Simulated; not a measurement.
## Run report: SnSe$_{2}$, single-point calculation

- system: SnSe$_{2}$ (P-3m1, 3 atoms in the cell)
- method: DFT, PBE, plane waves, PAW, no spin polarisation

The structure derives from a Materials Project entry.

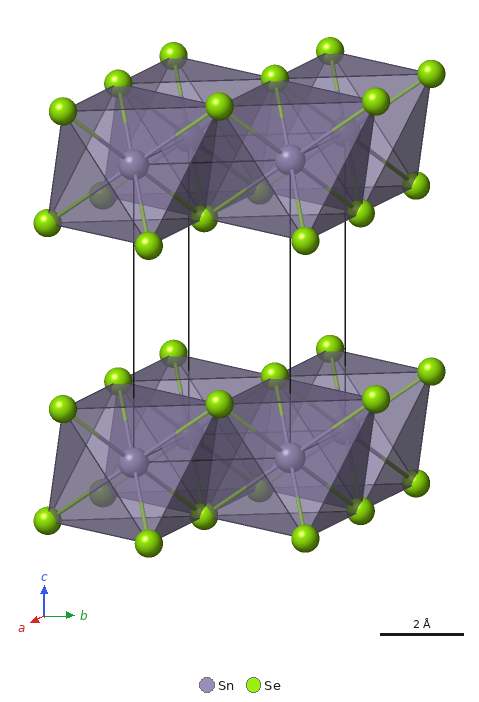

**Figure 1.** The structure (polyhedral view of the cell of the calculation, seen slightly off an axis; polyhedra are completed across the faces of the cell).

Results in brief:

```json
{"quantity": "outcome", "value": "converged"}
{"quantity": "space group (tolerance 0.01 Å)", "value": "P-3m1 (164)"}
{"quantity": "electrons treated", "value": "46"}
{"quantity": "free energy", "value": "−16963.3990 eV"}
{"quantity": "Fermi energy", "value": "5.606 eV"}
{"quantity": "gap on the k-point mesh", "value": "0.73 eV"}
{"quantity": "pressure", "value": "−0.07 GPa"}
{"quantity": "largest force (length of the vector)", "value": "0.001 eV/Å"}
{"quantity": "hardware", "value": "1 thread of Intel Xeon (Sapphire Rapids), 64 GiB of memory available, shared host"}
{"quantity": "wall time", "value": "16 s"}
{"quantity": "peak memory", "value": "0.64 GiB"}
```

Remarks:

Settings chosen away from the usual ones: basis.ecutwfc set to 700 eV (from 420); scf.initial_density.chi_scale set to 0.1.

Input:
```yaml
crystal:
  lattice:
    - [3.8716723131, 0.0, 0.0]
    - [-1.9358361566, 3.3529665783, 0.0]
    - [0.0, 0.0, 7.3893670876]
  atoms:
    - { symbol: Sn, position: [0.0, 0.0, 0.0] }
    - { symbol: Se, position: [0.6666666667, 0.3333333333, 0.7841707509] }
    - { symbol: Se, position: [0.3333333333, 0.6666666667, 0.2158292491] }
basis:
  ecutwfc: "700 eV"
kpoints:
  mp_grid: { grid: [12, 12, 4] }
hamiltonian:
  xc: pbe
scf:
  occupations: { method: gaussian, width: 0.02 }
  initial_density: { chi_scale: 0.1 }
output:
  forces: true
  eigenvalues: true
  stress: true
```

Command:
```bash
dft run input.yaml --threads 1 --pin off --max-ram 2560MiB --backend cpu --events-out ev --progress --plain --runs-dir out
```

The program's output:
```
Engine: dft, x86_64-unknown-linux-gnu
Pseudopotentials: kind: paw
Pseudopotential: Sn, paw, valence charge 14, recommended cutoff 420 eV (normal), Sn.paw
Pseudopotential: Se, paw, valence charge 16, recommended cutoff 420 eV (normal), Se.paw
Functional definition: PBE
  parameter kappa = 0.804
  parameter beta = 0.06672455060314922
  exchange = pbe_x(kappa = kappa, mu = beta*pi^2/3)
  correlation = pbe_c(beta = beta)
Crystal: 3 atoms, lattice volume = 95.926 Å³
Basis set: ecut = 700 eV, 4057 PW (Γ), exchange–correlation on 72×72×128 points (8 copies of the dense FFT grid, shifted against one another)
Bands: 28, of which v1, the nominal top of the filled ones, is band 23 counted from 1 (22 counted from 0)
Symmetry: 12 space group operations
Space group: P-3m1 (ITA 164), of the structure as read, at distance tolerance 4.6e-5 Å
k-points: 69 of 576
Non-local potential: Sn, projectors of the file, l = 0: 2, l = 1: 2, l = 2: 2, l = 3: 2
Non-local potential: Se, projectors of the file, l = 0: 2, l = 1: 2, l = 2: 3, l = 3: 1
PAW form: soft (Blöchl's): semilocal exchange-correlation on the pseudo side does not see the compensation charge
PAW one-centre angular grid: Sn, 590 points (default); XC on 64 Gauss nodes
PAW one-centre angular grid: Se, 590 points (default); XC on 64 Gauss nodes
Initial density: superposition of atomic densities (chi_scale 0.1, normalization cell, long waves kept (reshape's long-wave potential 0.20 eV rms))
Initial wavefunctions: pseudopotential atomic-orbital guess
Functional: x = pbe(κ = 0.804, μ = 0.2195149727645171), c = pbe(β = 0.06672455060314922)
SCF iter   1: F=—  HF=-16963.803596 eV  |F-HF|=—  |Δ(HF+E_count)|=         —  Δρ=3.05e-2  dr2=1.64e0  ethr=3.10e-3  ⟨swp⟩=6.8  Hψ=8895  notcnv=0
preconditioner: auto → Resta (q_TF=auto, 2.414 Å⁻¹)  ε∞=3.5  [insulator: Δε(μ)=0.631 eV  Ē_g=9.566 eV  σ=0.020 eV  W_gap=1.00  n_scr=22 (ndim 8)  ℏωp=15.2 eV  f_vac=0.213  D(μ)=0.00/eV (n_scr^D=0)  ε∞_Penn≈3.5]
SCF iter   2: F=—  HF=-16963.455585 eV  |F-HF|=—  |Δ(HF+E_count)|=   3.48e-1  Δρ=1.52e-2  dr2=2.20e-1  ethr=3.10e-3  ⟨swp⟩=2.0  Hψ=2801  notcnv=0  defer=69
SCF iter   3: F=—  HF=-16963.399936 eV  |F-HF|=—  |Δ(HF+E_count)|=   5.56e-2  Δρ=4.76e-3  dr2=1.91e-2  ethr=4.79e-4  ⟨swp⟩=2.1  Hψ=2422  notcnv=0
automatic band count: iteration 3 solves 27 bands in place of 28: the levels show a gap, and the empty bands left out lie too high to hold charge; the band table lists the bands solved (type scf.n_extra_bands for more)
SCF iter   4: F=—  HF=-16963.398279 eV  |F-HF|=—  |Δ(HF+E_count)|=   1.66e-3  Δρ=8.83e-4  dr2=1.29e-3  ethr=4.15e-5  ⟨swp⟩=2.3  Hψ=3643  notcnv=0
SCF iter   5: F=—  HF=-16963.398613 eV  |F-HF|=—  |Δ(HF+E_count)|=   3.34e-4  Δρ=4.55e-4  dr2=2.54e-4  ethr=2.81e-6  ⟨swp⟩=2.0  Hψ=3726  notcnv=0
SCF iter   6: F=—  HF=-16963.398946 eV  |F-HF|=—  |Δ(HF+E_count)|=   3.33e-4  Δρ=1.13e-4  dr2=1.77e-5  ethr=5.53e-7  ⟨swp⟩=3.0  Hψ=3666  notcnv=0
SCF iter   7: F=—  HF=-16963.398979 eV  |F-HF|=—  |Δ(HF+E_count)|=   3.36e-5  Δρ=3.68e-5  dr2=1.65e-6  ethr=3.85e-8  ⟨swp⟩=3.0  Hψ=3680  notcnv=0
SCF iter   8: F=—  HF=-16963.398987 eV  |F-HF|=—  |Δ(HF+E_count)|=   7.58e-6  Δρ=6.79e-6  dr2=1.04e-7  ethr=3.59e-9  ⟨swp⟩=2.3  Hψ=2444  notcnv=0
SCF iter   9: F=-16963.398987 eV  HF=-16963.398987 eV  |F-HF|=2.65e-8  |Δ(HF+E_count)|=   3.99e-7  Δρ=2.16e-6  dr2=8.09e-9  ethr=2.17e-10  ⟨swp⟩=6.4  Hψ=7369  notcnv=0
SCF 1 converged in 9 iterations: F = -16963.398987 eV  dr2 = 8.09e-9
  greatest PAW one-centre occupation: 1.000 electrons in one spin orbital (limit 2), on the Se atom at site 2 (counted from 0), in its partial waves of l = 2
```

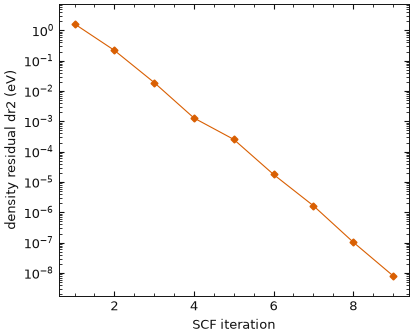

**Figure 2.** Convergence of the self-consistent field: density residual dr2 against the SCF iteration. The residual falls at every step.

```
SCF converged after 9 iterations
Free energy (F): -16963.398987 eV
Harris-Foulkes:  -16963.398987 eV  (|F-HF|=2.65e-8)
Internal energy: -16963.398987 eV  (E = F + TS)
E sigma→0 (E₀):  -16963.398987 eV
Fermi energy:    5.605611 eV
--- Per-component energies (eV) ---
  E_band       = -980.243479
  E_kinetic    = 422.886635
  E_local      = -7576.438129  (includes V_loc(G=0)·N_el)
  E_nonlocal   = -1222.304369
  E_hartree    = 3805.373297
  E_xc         = -588.771938
  E_vxc        = -289.854242  (∫ρ·V_xc dr)
  E_paw        = -7963.899284  (= ΣΔE_a)
  E_vpaw       = 74.719602  (= ΣTr[D̂ρ^β])
  E_aug_tail   = -0.000119  (compensation charges beyond the density's cutoff)
  E_ewald      = -3840.245080
  E_smearing   = -0.000000  (= −TS)
  E_closure    = -0.000000  (closes the sum)
  Σ components = -16963.398987   (vs F -16963.398987, Δ=0.00e0)
--- Forces (eV/Å), atoms counted from 1 ---
  atom   1  Sn    -0.00000000    -0.00000000     0.00000000
  atom   2  Se    -0.00000000    -0.00000000     0.00110538
  atom   3  Se     0.00000000     0.00000000    -0.00110538
  max |Σ_I F_I| component: 9.25e-18 eV/Å
--- Stress (GPa, compression-positive) ---
       -0.068520       0.000000      -0.000000
       -0.000000      -0.068520       0.000000
       -0.000000       0.000000      -0.078729
  P = ⅓ Tr σ = -0.0719 GPa (-0.719 kbar)
--- Band table (eV; the first three rows and the last of 69) ---
  k-point 0: bands = ["-41.4025", "-41.4025", "-41.4025", "-41.4025", "-41.3721", "-41.3721", "-41.3718", "-41.3718", "-41.3606", "-41.3605", "-15.8622", "-15.8622", "-15.8302", "-15.8210", "-15.8210", "-8.0844", "-6.7929", "-0.3789", "4.5517", "4.7814", "4.7814", "5.1470", "5.1470", "6.4359", "8.3298", "9.8252", "9.8252"]
  k-point 1: bands = ["-41.4025", "-41.4025", "-41.4025", "-41.4025", "-41.3721", "-41.3721", "-41.3718", "-41.3718", "-41.3606", "-41.3605", "-15.8622", "-15.8622", "-15.8302", "-15.8210", "-15.8210", "-8.0746", "-6.8126", "-0.2982", "4.1930", "4.7762", "4.7762", "5.1553", "5.1553", "6.7971", "8.3013", "9.8071", "9.8071"]
  k-point 2: bands = ["-41.4025", "-41.4025", "-41.4025", "-41.4025", "-41.3721", "-41.3721", "-41.3718", "-41.3718", "-41.3606", "-41.3605", "-15.8622", "-15.8622", "-15.8302", "-15.8210", "-15.8210", "-8.0646", "-6.8324", "-0.2126", "3.8998", "4.7712", "4.7712", "5.1634", "5.1634", "7.0979", "8.2620", "9.7892", "9.7892"]
  k-point 68: bands = ["-41.4022", "-41.4022", "-41.4022", "-41.4022", "-41.3722", "-41.3720", "-41.3720", "-41.3719", "-41.3603", "-41.3603", "-15.8731", "-15.8731", "-15.8221", "-15.8221", "-15.8040", "-6.3171", "-6.3171", "-1.7345", "1.6995", "1.6995", "2.0893", "4.5755", "4.5755", "7.1643", "10.1678", "10.1678", "11.5551"]
```
